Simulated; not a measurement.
**Charge state +2 of Br_C in SiC (F-43m)**

How does the lattice of SiC (F-43m) respond to Br_C at charge +2, and which states lie at the filling edge? The model is a cell of 54 host atoms with 1 C taken out and 1 Br put in.

Main program and level: unnamed code; plane-wave PAW DFT, r2SCAN; relaxation and single points of a defect supercell at fixed charge in a uniform background.

## (1) Set-up

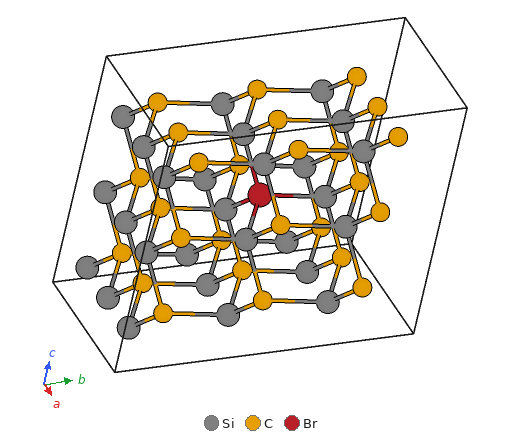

Start, viewed slightly off an axis; silicon grey, carbon orange, bromine red.

The cell holds 54 atoms: 27 Si, 26 C and 1 Br. Its edges and angles: a = 9.242 Å, b = 9.242 Å, c = 9.242 Å, α = 60.0°, β = 60.0°, γ = 60.0°. It derives from SiC (space group F-43m). Nearest the centre at fractional (0.417, 0.417, 0.417): Br28 at 0.00 Å, Si29 at 1.89 Å, Si33 at 1.89 Å, Si45 at 1.89 Å, Si27 at 1.89 Å, C46 at 3.08 Å, C34 at 3.08 Å, C16 at 3.08 Å. The cell carries charge +2.

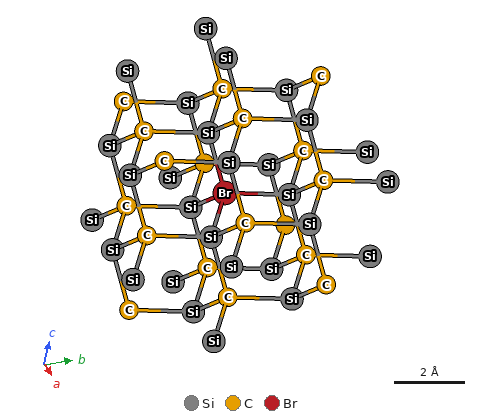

The atoms within 5 Å of the centre.

As a file:

```xyz
54
Lattice="0.0000 6.5349 6.5349 6.5349 0.0000 6.5349 6.5349 6.5349 0.0000" Properties=species:S:1:pos:R:3 pbc="T T T"
Si    0.0000    0.0000    0.0000
C     1.0891    1.0891    1.0891
Si    2.1783    2.1783    0.0000
C     3.2674    3.2674    1.0891
Si    4.3566    4.3566    0.0000
C     5.4457    5.4457    1.0891
Si    2.1783    0.0000    2.1783
C     3.2674    1.0891    3.2674
Si    4.3566    2.1783    2.1783
C     5.4457    3.2674    3.2674
Si    6.5349    4.3566    2.1783
C     7.6240    5.4457    3.2674
Si    4.3566    0.0000    4.3566
C     5.4457    1.0891    5.4457
Si    6.5349    2.1783    4.3566
C     7.6240    3.2674    5.4457
Si    8.7132    4.3566    4.3566
C     9.8023    5.4457    5.4457
Si    0.0000    2.1783    2.1783
C     1.0891    3.2674    3.2674
Si    2.1783    4.3566    2.1783
C     3.2674    5.4457    3.2674
Si    4.3566    6.5349    2.1783
C     5.4457    7.6240    3.2674
Si    2.1783    2.1783    4.3566
C     3.2674    3.2674    5.4457
Si    4.3566    4.3566    4.3566
Br    5.4457    5.4457    5.4457
Si    6.5349    6.5349    4.3566
C     7.6240    7.6240    5.4457
Si    4.3566    2.1783    6.5349
C     5.4457    3.2674    7.6240
Si    6.5349    4.3566    6.5349
C     7.6240    5.4457    7.6240
Si    8.7132    6.5349    6.5349
C     9.8023    7.6240    7.6240
Si    0.0000    4.3566    4.3566
C     1.0891    5.4457    5.4457
Si    2.1783    6.5349    4.3566
C     3.2674    7.6240    5.4457
Si    4.3566    8.7132    4.3566
C     5.4457    9.8023    5.4457
Si    2.1783    4.3566    6.5349
C     3.2674    5.4457    7.6240
Si    4.3566    6.5349    6.5349
C     5.4457    7.6240    7.6240
Si    6.5349    8.7132    6.5349
C     7.6240    9.8023    7.6240
Si    4.3566    4.3566    8.7132
C     5.4457    5.4457    9.8023
Si    6.5349    6.5349    8.7132
C     7.6240    7.6240    9.8023
Si    8.7132    8.7132    8.7132
C     9.8023    9.8023    9.8023
```

Screening for the image-charge correction: ε∞ = 7.06, ε0 = 10.43, computed on the host (DFPT, PBEsol, on the r2SCAN cell), and a cell off the functional's own equilibrium shifts the ionic part.

The cell's shortest repeat is 9.2 Å.

The total moment is held at 1 μB.

## (2) Relaxation, r2SCAN

Each atom starts 0.05 Å or so off its site in a random direction: a symmetric start keeps its symmetry, and would miss off-centre moves and Jahn–Teller distortions. Forces are taken on a 2×2×2 shifted mesh. The cell holds 2 electrons fewer than the neutral one, with a uniform background that keeps it neutral on the whole. The electron count is odd, so at least one spin is unpaired; this run locks the moment at 1 μB.

Input file qp2_M1.relax/input.yaml:

```yaml
crystal:
  lattice:
    - [0.0, 2.17829624, 2.17829624]
    - [2.17829624, 0.0, 2.17829624]
    - [2.17829624, 2.17829624, 0.0]
  atoms:
    - { symbol: Si, position: [0.0, 0.0, 0.0] }
    - { symbol: C, position: [0.25, 0.25, 0.25] }
  supercell: [3, 3, 3]
  defects: [{ substitution: { at: 27, symbol: Br } }]
total_charge: 2
basis:
  ecutwfc: 500
  xc_grid: 2
hamiltonian:
  xc: r2scan
  pseudopotentials: { kind: paw, paw: { folder: soft_1 } }
kpoints:
  mp_grid: { grid: [2, 2, 2], shift: [0.5, 0.5, 0.5] }
magnetization:
  spin_polarized: true
  initial_magnetization: 1
  spin_locking: { lock_magnetization: hard }
scf:
  occupations: { method: fixed }
  max_iter: 60
output:
  forces: true
  charged_corrections: { epsilon: 7.06, static_epsilon: 10.43 }
relax:
  f_tol: 0.02
  max_steps: 80
  random_displacement: { amplitude: 0.05, seed: 7295 }
checkpoint:
  write: "../qp2_M1.relax.run"
  compress: false
  write_wavefunctions: true
  write_every: 100000
```

The run is started by

```console
> dft run input.yaml --threads 4 --pin off --max-ram 7536MiB --backend cpu --events-out ev --progress --plain --runs-dir out
```

Numbers of over 12 decimals in the logs are rounded to 6 here.

Log:

```text
[... repeated set-up lines and file paths are left out, and long positions are rounded to six places ...]
Warning: This run holds its total moment fixed (magnetization.spin_locking.lock_magnetization: hard) and mixes its density by anderson or broyden (scf.mixing.algorithm, typed or taken by auto). [...]
Engine: dft, x86_64-unknown-linux-gnu
Pseudopotentials: kind: paw
Pseudopotential: Si, paw, valence charge 4, recommended cutoff 500 eV (meta_gga), soft_1/Si.paw
Pseudopotential: C, paw, valence charge 4, recommended cutoff 500 eV (meta_gga), soft_1/C.paw
Pseudopotential: Br, paw, valence charge 7, recommended cutoff 500 eV (meta_gga), soft_1/Br.paw
Functional definition: r2SCAN
  parameter k0 = 0.174
  parameter k1 = 0.065
  parameter a1 = 4.9479
  exchange = r2scan_x(k0 = k0, k1 = k1, a1 = a1)
  correlation = r2scan_c
Crystal: 54 atoms, lattice volume = 558.142 Å³
Basis set: ecut = 500 eV, 14163 PW (Γ), exchange–correlation on 144×144×144 points (8 copies of the dense FFT grid, shifted against one another)
Bands: 163, of which v1, the nominal top of the filled ones, is band 109 counted from 1 (108 counted from 0)
Symmetry: 1 space group operations
k-points: 4 of 8 (time reversal used)
Non-local potential: Si, projectors of the file, l = 0: 2, l = 1: 2, l = 2: 1
Non-local potential: C, projectors of the file, l = 0: 2, l = 1: 2, l = 2: 1
Non-local potential: Br, projectors of the file, l = 0: 2, l = 1: 2, l = 2: 2
PAW form: soft (Blöchl's): semilocal exchange-correlation on the pseudo side does not see the compensation charge
PAW frozen core: Si, regenerated for the run's functional (the file was generated under x = pbe(κ = 0.804, μ = 0.219515), c = pbe(β = 0.066725))
PAW frozen core: C, regenerated for the run's functional (the file was generated under x = pbe(κ = 0.804, μ = 0.219515), c = pbe(β = 0.066725))
PAW frozen core: Br, regenerated for the run's functional (the file was generated under x = pbe(κ = 0.804, μ = 0.219515), c = pbe(β = 0.066725))
PAW one-centre angular grid: Si, 302 points (default); XC on 160 Gauss nodes
PAW one-centre angular grid: C, 302 points (default); XC on 219 of its mesh's 2255 points in the sphere
PAW one-centre angular grid: Br, 302 points (default); XC on 160 Gauss nodes
Initial density: superposition of atomic densities (chi_scale 0.1, normalization cell, long waves kept (reshape's long-wave potential 0.18 eV rms))
Starting moments: Σ|m| = 1 μB on 54 of 54 sites
Initial wavefunctions: pseudopotential atomic-orbital guess
Functional: x = r2scan, c = r2scan; τ floored in thin density (d = 2e-4 eV/Å³)
SCF iter   1: F=—  HF=-26659.629858 eV  |F-HF|=—  |Δ(HF+E_count)|=         —  Δρ=7.67e-2 (↑7.54e-2 ↓7.67e-2)  dr2=1.92e2  dr2_τ=3.89e0  dr2_m=4.44e-3  M=1.000 μB ∫|m|=1.000 μB  β_m=1.20  ethr=3.10e-3  ⟨swp⟩=5.0  Hψ=4538  notcnv=0  defer=416
preconditioner: auto → Resta (q_TF=auto, 2.331 Å⁻¹)  ε∞=3.8  [insulator: Δε(μ)=0.047 eV  Ē_g=13.816 eV  n_scr=112 (ndim 8)  ℏωp=23.2 eV  f_vac=0.000  ε∞_Penn≈3.8]
spin=Collinear: Resta preconditioning applied to the charge; magnetization (m = ρ↑ − ρ↓) channel mixes plain (no charge-response kernel on spin).
SCF iter   2: F=—  HF=-26621.799985 eV  |F-HF|=—  |Δ(HF+E_count)|=    3.78e1  Δρ=4.40e-2 (↑4.38e-2 ↓4.40e-2)  dr2=6.38e1  dr2_τ=2.30e-1  dr2_m=2.98e-3  M=1.000 μB ∫|m|=1.022 μB  β_m=1.20  ethr=3.10e-3  ⟨swp⟩=4.0  Hψ=2414  notcnv=0  defer=419  κ⁻¹=1.0e0(r=1)
SCF iter   3: F=—  HF=-26608.924159 eV  |F-HF|=—  |Δ(HF+E_count)|=    1.29e1  Δρ=1.62e-2 (↑1.62e-2 ↓1.61e-2)  dr2=3.84e0  dr2_τ=2.53e-2  dr2_m=2.36e-3  M=1.000 μB ∫|m|=1.085 μB  β_m=1.20  ethr=3.10e-3  ⟨swp⟩=4.8  Hψ=2959  notcnv=0  defer=413  κ⁻¹=5.4e-2(r=2)
SCF iter   4: F=—  HF=-26609.279160 eV  |F-HF|=—  |Δ(HF+E_count)|=   3.55e-1  Δρ=1.15e-2 (↑1.15e-2 ↓1.15e-2)  dr2=1.83e0  dr2_τ=9.43e-3  dr2_m=8.20e-5  M=1.000 μB ∫|m|=1.074 μB  β_m=1.20  ethr=1.77e-3  ⟨swp⟩=2.5  Hψ=1390  notcnv=0  defer=419  κ⁻¹=3.1e-3(r=3)
SCF iter   5: F=—  HF=-26609.533072 eV  |F-HF|=—  |Δ(HF+E_count)|=   2.54e-1  Δρ=1.52e-3 (↑1.41e-3 ↓1.52e-3)  dr2=6.86e-2  dr2_τ=4.58e-4  dr2_m=4.48e-4  M=1.000 μB ∫|m|=1.072 μB  β_m=1.20  ethr=8.41e-4  ⟨swp⟩=3.1  Hψ=1622  notcnv=0  defer=419  κ⁻¹=1.2e-4(r=4)
SCF iter   6: F=—  HF=-26609.535275 eV  |F-HF|=—  |Δ(HF+E_count)|=   2.20e-3  Δρ=9.79e-4 (↑9.79e-4 ↓9.72e-4)  dr2=1.61e-2  dr2_τ=1.18e-4  dr2_m=1.14e-5  M=1.000 μB ∫|m|=1.071 μB  β_m=1.20  ethr=3.16e-5  ⟨swp⟩=3.8  Hψ=1726  notcnv=0  defer=420  κ⁻¹=8.6e-5(r=5)
SCF iter   7: F=—  HF=-26609.536578 eV  |F-HF|=—  |Δ(HF+E_count)|=   1.30e-3  Δρ=4.18e-4 (↑4.18e-4 ↓4.08e-4)  dr2=2.37e-3  dr2_τ=2.31e-5  dr2_m=1.26e-5  M=1.000 μB ∫|m|=1.069 μB  β_m=1.20  ethr=7.42e-6  ⟨swp⟩=2.2  Hψ=1580  notcnv=0  defer=420  κ⁻¹=9.7e-6(r=6)
SCF iter   8: F=—  HF=-26609.537160 eV  |F-HF|=—  |Δ(HF+E_count)|=   5.83e-4  Δρ=1.97e-4 (↑1.95e-4 ↓1.97e-4)  dr2=7.08e-4  dr2_τ=3.87e-6  dr2_m=2.50e-6  M=1.000 μB ∫|m|=1.070 μB  β_m=1.20  ethr=1.09e-6  ⟨swp⟩=2.2  Hψ=2185  notcnv=0  defer=420  κ⁻¹=2.0e-6(r=7)
SCF iter   9: F=—  HF=-26609.537325 eV  |F-HF|=—  |Δ(HF+E_count)|=   1.65e-4  Δρ=5.59e-5 (↑5.20e-5 ↓5.59e-5)  dr2=4.37e-5  dr2_τ=2.70e-7  dr2_m=8.83e-7  M=1.000 μB ∫|m|=1.069 μB  β_m=1.20  ethr=3.26e-7  ⟨swp⟩=2.6  Hψ=1866  notcnv=0  defer=420  κ⁻¹=3.6e-7(r=8)
SCF iter  10: F=—  HF=-26609.537345 eV  |F-HF|=—  |Δ(HF+E_count)|=   2.00e-5  Δρ=2.53e-5 (↑2.53e-5 ↓2.41e-5)  dr2=1.22e-5  dr2_τ=5.95e-8  dr2_m=6.96e-8  M=1.000 μB ∫|m|=1.069 μB  β_m=1.20  ethr=4.61e-9  ⟨swp⟩=4.5  Hψ=4021  notcnv=0  κ⁻¹=1.1e-7(r=8)
SCF iter  11: F=—  HF=-26609.537345 eV  |F-HF|=—  |Δ(HF+E_count)|=   4.72e-7  Δρ=1.03e-5 (↑9.43e-6 ↓1.03e-5)  dr2=1.72e-6  dr2_τ=1.12e-8  dr2_m=6.51e-8  M=1.000 μB ∫|m|=1.069 μB  β_m=1.20  ethr=4.61e-9  ⟨swp⟩=4.1  Hψ=3408  notcnv=0  κ⁻¹=7.1e-7(r=8)
SCF iter  12: F=-26609.537345 eV  HF=-26609.537345 eV  |F-HF|=7.83e-8  |Δ(HF+E_count)|=   5.14e-7  Δρ=4.55e-6 (↑4.55e-6 ↓4.48e-6)  dr2=3.99e-7  dr2_τ=3.04e-9  dr2_m=3.52e-9  M=1.000 μB ∫|m|=1.069 μB  ethr=7.95e-10  ⟨swp⟩=3.5  Hψ=3042  notcnv=0
SCF 1 converged in 12 iterations: F = -26609.537345 eV  dr2 = 3.99e-7
  greatest PAW one-centre occupation: 0.952 electrons in one spin orbital (limit 2), on the Br atom at site 27 (counted from 0), in its partial waves of l = 0
relax step   1: F+E_penalty+E_count = -26609.53734543 eV  Δ(F+E_penalty+E_count) = +0.000e0 eV  max|allowed force component| = 1.140e1 eV/Å  Δτ_max = 0.0000 Å  (12 SCF iters, dr2 threshold 1.00e-5 eV, accepted)
[... the SCF cycles and remarks between the steps are left out from here to the last step ...]
[...]
SCF iter   1: F=—  HF=-26623.137955 eV  |F-HF|=—  |Δ(HF+E_count)|=         —  Δρ=1.20e-4 (↑1.20e-4 ↓1.20e-4)  dr2=4.79e-4  dr2_τ=8.30e-5  dr2_m=2.34e-6  M=1.000 μB ∫|m|=1.099 μB  β_m=1.20  ethr=2.42e-6  ⟨swp⟩=5.0  Hψ=2610  notcnv=0  defer=419
SCF iter   2: F=—  HF=-26623.137963 eV  |F-HF|=—  |Δ(HF+E_count)|=   8.53e-6  Δρ=8.71e-5 (↑8.71e-5 ↓8.43e-5)  dr2=2.17e-4  dr2_τ=1.61e-7  dr2_m=3.23e-7  M=1.000 μB ∫|m|=1.099 μB  β_m=1.20  ethr=2.21e-7  ⟨swp⟩=2.2  Hψ=2016  notcnv=0  defer=419  κ⁻¹=1.0e0(r=1)
SCF iter   3: F=—  HF=-26623.137922 eV  |F-HF|=—  |Δ(HF+E_count)|=   4.18e-5  Δρ=4.25e-5 (↑4.23e-5 ↓4.25e-5)  dr2=4.42e-5  dr2_τ=6.17e-8  dr2_m=7.96e-9  M=1.000 μB ∫|m|=1.099 μB  β_m=1.20  ethr=9.98e-8  ⟨swp⟩=2.1  Hψ=1630  notcnv=0  defer=403  κ⁻¹=1.9e-1(r=2)
SCF iter   4: F=—  HF=-26623.137686 eV  |F-HF|=—  |Δ(HF+E_count)|=   2.36e-4  Δρ=1.79e-5 (↑1.62e-5 ↓1.79e-5)  dr2=6.74e-6  dr2_τ=1.50e-8  dr2_m=2.62e-8  M=1.000 μB ∫|m|=1.100 μB  β_m=1.20  ethr=2.04e-8  ⟨swp⟩=2.0  Hψ=1571  notcnv=0  defer=387  κ⁻¹=9.6e-3(r=3)
SCF iter   5: F=—  HF=-26623.137687 eV  |F-HF|=—  |Δ(HF+E_count)|=   1.01e-6  Δρ=6.08e-6 (↑6.08e-6 ↓5.88e-6)  dr2=5.74e-7  dr2_τ=2.40e-9  dr2_m=3.52e-9  M=1.000 μB ∫|m|=1.099 μB  β_m=1.20  ethr=3.10e-9  ⟨swp⟩=2.0  Hψ=1736  notcnv=0  defer=388  κ⁻¹=4.4e-4(r=4)
SCF iter   6: F=—  HF=-26623.137687 eV  |F-HF|=—  |Δ(HF+E_count)|=   2.12e-7  Δρ=2.89e-6 (↑2.88e-6 ↓2.89e-6)  dr2=1.25e-7  dr2_τ=5.80e-10  dr2_m=1.60e-9  M=1.000 μB ∫|m|=1.099 μB  β_m=1.20  ethr=2.65e-10  ⟨swp⟩=2.2  Hψ=1743  notcnv=0  defer=388  κ⁻¹=2.1e-4(r=5)
SCF iter   7: F=-26623.137687 eV  HF=-26623.137687 eV  |F-HF|=3.11e-9  |Δ(HF+E_count)|=   7.28e-8  Δρ=1.11e-6 (↑1.11e-6 ↓1.07e-6)  dr2=2.44e-8  dr2_τ=8.43e-11  dr2_m=2.13e-10  M=1.000 μB ∫|m|=1.099 μB  ethr=4.61e-11  ⟨swp⟩=4.1  Hψ=3522  notcnv=0
SCF 10 converged in 7 iterations: F = -26623.137687 eV  dr2 = 2.44e-8
relax step  10: F+E_penalty+E_count = -26623.13768685 eV  Δ(F+E_penalty+E_count) = -1.569e-4 eV  max|allowed force component| = 3.997e-3 eV/Å  Δτ_max = 0.0015 Å  (7 SCF iters, accepted)
NSCF: frozen V_eff on 4 k-points
the band table was solved once a step of the walk had ended and its energy, with any forces and stress, was formed, with the checks that follow a solve (7668 applications of the Hamiltonian). They found nothing against the state; [...]
iter 1 solved again at ethr=1.12e-11 eV; its pass at ethr=3.10e-3 eV (dr2=2.44e-8 eV) is discarded
SCF iter   1: F=—  HF=-26623.137687 eV  |F-HF|=—  |Δ(HF+E_count)|=         —  Δρ=1.11e-6 (↑1.11e-6 ↓1.07e-6)  dr2=2.44e-8  dr2_τ=8.41e-11  dr2_m=2.12e-10  M=1.000 μB ∫|m|=1.099 μB  β_m=1.20  ethr=1.12e-11  ⟨swp⟩=1.0  Hψ=3640  notcnv=0
SCF iter   2: F=-26623.137687 eV  HF=-26623.137687 eV  |F-HF|=3.57e-9  |Δ(HF+E_count)|=   3.83e-9  Δρ=8.22e-7 (↑8.22e-7 ↓8.05e-7)  dr2=1.35e-8  dr2_τ=4.36e-11  dr2_m=1.71e-11  M=1.000 μB ∫|m|=1.099 μB  ethr=1.12e-11  ⟨swp⟩=3.0  Hψ=2520  notcnv=0
SCF 11 converged in 2 iterations: F = -26623.137687 eV  dr2 = 1.35e-8
NSCF: frozen V_eff on 4 k-points
the band table was solved once a step of the walk had ended and its energy, with any forces and stress, was formed, with the checks that follow a solve (4892 applications of the Hamiltonian). They found nothing against the state; [...]
SCF converged after 2 iterations
Stability not checked: this state was not tested for a lower state beside it, because the mixer in use, unlike msr1, does not test its closes by its own steps (another_mixer; see scf.mixing.algorithm and scf.lower_state_search)
Magnetization: 1.0000 μB (109.0000 up, 108.0000 down)
Absolute magnetization: 1.1028 μB (∫|ρ↑−ρ↓|, with the PAW one-centre terms)
Spin contamination: 0.0037 ħ² per cell (⟨S²⟩ above its minimum at these occupations)
Per-site moments (μB) at R_I (Å): [(0.00217525, 0.776557), (0.00716849, 0.777586), (0.0048219, 0.774843), [... 51 left out ...]
Free energy (F): -26623.137687 eV
Harris-Foulkes:  -26623.137687 eV  (|F-HF|=3.57e-9)
Internal energy: -26623.137687 eV  (E = F + TS)
E sigma→0 (E₀):  -26623.137687 eV
Fermi energy:    11.463705 (↑ 11.463705, ↓ 9.502194) eV
--- Per-component energies (eV) ---
  E_band       = 721.467655
  E_kinetic    = 3648.631452
  E_local      = -2555.796186  (includes V_loc(G=0)·N_el)
  E_nonlocal   = 1215.532429
  E_hartree    = 866.369303
  E_xc         = -2863.886768
  E_vxc        = -3219.331099  (∫ρ·V_xc dr)
  E_paw        = -18972.597029  (= ΣΔE_a)
  E_vpaw       = -249.692899  (= ΣTr[D̂ρ^β])
  E_aug_tail   = 0.000389  (compensation charges beyond the density's cutoff)
  E_vtau       = 149.384925  (kinetic-family band-sum trace: ∫τ·v_τ [+ j·A + Jᵃ·Aᵃ] dr)
  E_ewald      = -7958.525270
  E_core_change = -2.866008  (= ΣΔE_core)
  E_smearing   = -0.000000  (= −TS)
  E_closure    = -0.000000  (closes the sum)
  E_deformation_potential = 36.708997  (in the stress; not in F)
  Σ components = -26623.137687   (vs F -26623.137687, Δ=0.00e0)
--- Forces (eV/Å), atoms counted from 1 ---
  atom   1  Si    -0.00043779     0.00005581     0.00009262
  atom   2  C      0.00055008     0.00008915     0.00016849
  [... 9 atoms left out ...]
  atom  12  C      0.00098980    -0.00076695     0.00079516
  [... 3 atoms left out ...]
  atom  16  C      0.00125675     0.00052234    -0.00114871
  [... 10 atoms left out ...]
  atom  27  Si     0.00156373     0.00360640     0.00403533
  atom  28  Br    -0.00230388    -0.00067305    -0.00075089
  atom  29  Si    -0.00109291     0.00172986    -0.00326360
  atom  30  C      0.00109735     0.00010332     0.00197846
  [... 2 atoms left out ...]
  atom  33  Si    -0.00095293    -0.00323361     0.00210387
  atom  34  C      0.00143530     0.00190827     0.00016097
  [... 10 atoms left out ...]
  atom  45  Si    -0.00135586    -0.00194220    -0.00197451
  atom  46  C      0.00108261     0.00134113     0.00137906
  [... 8 atoms left out ...]
  max |Σ_I F_I| component: 1.68e-3 eV/Å
--- Charged-cell corrections in eV (Makov–Payne, q = +2.000 e, ε = 10.430) ---
  F (periodic)     = -26623.137687  (uncorrected; the corrections below are reported, never added to it)
  E_corr1          = +0.968625  (monopole, q²α_M/2εL)
  F Makov-Payne    = -26622.169062  (F + E_corr1; no measured alignment; for a localised charge, not one spread in a band: unchecked)
  no potential alignment in this run, which stands beside a crystal: run the host's input off dft write-host-input, and read the two finished runs by dft place-levels (neither reads a slab, a wire or a sheet, whose cell leaves a vacuum)
--- Band table (eV; the first three rows and the last of 8) ---
  k-point 0 ↑: bands = ["-9.4350", "-6.3246", "-5.3722", "-4.8847", [... 155 left out ...] "18.0945", "18.4458", "18.6120", "18.6120"]
  k-point 1 ↑: bands = ["-9.4314", "-6.0770", "-5.6763", "-5.2908", [... 155 left out ...] "18.2628", "18.3029", "18.3728", "18.4662"]
  [... further k-points left out ...]
--- Relaxed structure (10 steps of the walk, 8 accepted, 0 SCFs on fresh bases) ---
  F+E_penalty+E_count = -26623.13768685 eV   max|allowed force component| = 3.997e-3 eV/Å
  atoms:
    - { symbol: Si, position: [-0.000384, -0.000830, -0.000451] }
    - { symbol: C, position: [0.083072, 0.082613, 0.082993] }
    [... 9 atoms left out ...]
    - { symbol: C, position: [0.079584, 0.417265, 0.751409] }
    [... 3 atoms left out ...]
    - { symbol: C, position: [0.079588, 0.751028, 0.417644] }
    [... 10 atoms left out ...]
    - { symbol: Si, position: [0.313967, 0.313527, 0.313912] }
    - { symbol: Br, position: [0.416489, 0.415993, 0.416387] }
    - { symbol: Si, position: [0.314292, 0.313859, 0.723295] }
    - { symbol: C, position: [0.417805, 0.417349, 0.751330] }
    [... 2 atoms left out ...]
    - { symbol: Si, position: [0.314297, 0.722893, 0.314248] }
    - { symbol: C, position: [0.417804, 0.750945, 0.417729] }
    [... 10 atoms left out ...]
    - { symbol: Si, position: [0.723463, 0.313817, 0.314198] }
    - { symbol: C, position: [0.751389, 0.417359, 0.417741] }
    [... 8 atoms left out ...]
```

Wall time 5.1 min (4 threads of Intel Xeon Platinum 8375C at 2.90GHz (Ice Lake), shared host); peak memory 3.3 GiB.

(Continued in part 2 of 2.)

[Logs are printed without paths, hosts, clocks, repeated set-up lines and the standing remarks that a program may print on its own settings, such as how far it seeks lower states.]

[Hosts, paths, dates, database ids (printed as entryN), source tags and the programs' standing remarks are cut or masked in the printed files.]

[A defect's name tells the site on which it was built; relaxed atoms can leave that site.]

[For some hosts the program warned that the k-mesh of the response run may be too coarse for force constants and the static dielectric constant; such warnings are not shown here.]
